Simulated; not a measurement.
# HfN: electronic free energy of the static lattice less the lowest against volume, fitted and tested on a withheld row

The database entry behind the starting cell differs from later determinations by our own check (about 0.3 % short), so it need not match the best structure at ambient conditions.

System: HfN, 1 Hf and 1 N in the cell, space group Fm-3m. From the study “Grüneisen parameters and expansion of HfN (Fm-3m)”.

Method: DFT LDA, scalar-relativistic, plane waves, PAW; PAW set soft_1. Settings shared by all rows: cutoff 420 eV, 16×16×16 k-mesh, Methfessel-Paxton occupations, smearing width 0.2 eV, search for lower states off, PAW set soft 1. This run has no spin polarisation although its electron count is odd. The cell has an odd number of electrons and the run has no spin polarisation, so it is forced to be a metal; the real compound may order or distort.

Each row is one run; the cell is scaled evenly and the fractional positions agree within 0.0002.

Computed values, one withheld (times on 8 threads of Arm Neoverse V2, shared host):

```csv
volume (Å³/atom),electronic free energy of the static lattice less the lowest (meV/atom),time
10.816,7.66,0.68 s
10.983,?,0.69 s
11.318,0.00,0.9 s
11.485,6.66,0.69 s
11.708,21.79,0.75 s
```

Q: Choose a law, fit it, and give the withheld electronic free energy of the static lattice less the lowest (volume = 10.983 Å³/atom).

**Law.** Energy against volume follows the Birch–Murnaghan form, which is a polynomial in the Eulerian strain: second order (which fixes B′ at 4), a parabola in t = (V/11.318)^(−2/3) − 1. In symbols, E = c0 + c1 t + c2 t², with electronic free energy of the static lattice less the lowest in meV/atom.

**Fit.** Least squares on 4 rows gives c0 = 0.0044816, c1 = -459.867 and c2 = 23094.2.

| volume (Å³/atom) | t | computed | fit | computed − fit |
| --- | --- | --- | --- | --- |
| 10.816 | 0.030707 | 7.66 | 7.660 | 0.000 |
| 11.318 | 0 | 0.00 | 0.004 | -0.004 |
| 11.485 | -0.0097174 | 6.66 | 6.654 | 0.006 |
| 11.708 | -0.022332 | 21.79 | 21.792 | -0.002 |

The slope vanishes at t = 0.009956, so the minimum lies at V = 11.318 × (1 + t)^(−3/2) = 11.15 Å³/atom. There B = V d²E/dV² = (4/9)(1 + t)² (d²E/dt²) / V = 301 GPa.

**Prediction.** At volume = 10.983 Å³/atom, t = 0.020232, so the law predicts 0.154 meV/atom. The computed value is 0.14 meV/atom, 0.014 below the prediction. The row lies between fitted rows, so this is an interpolation.

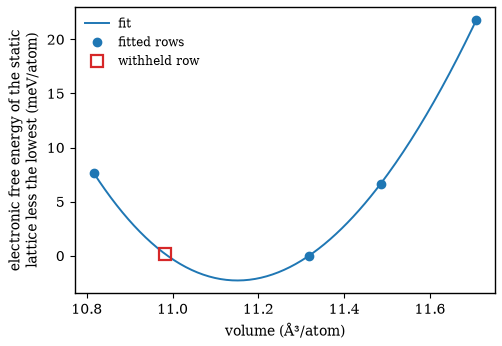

The rows, the fitted law and the withheld row.

[Logs are printed without paths, hosts, clocks, repeated set-up lines and the standing remarks that a program may print on its own settings, such as how far it seeks lower states.]

[Hosts, paths, dates, database ids (printed as entryN), source tags and the programs' standing remarks are cut or masked in the printed files.]

[A step with changed settings may run another functional than the one named; its input shows which.]
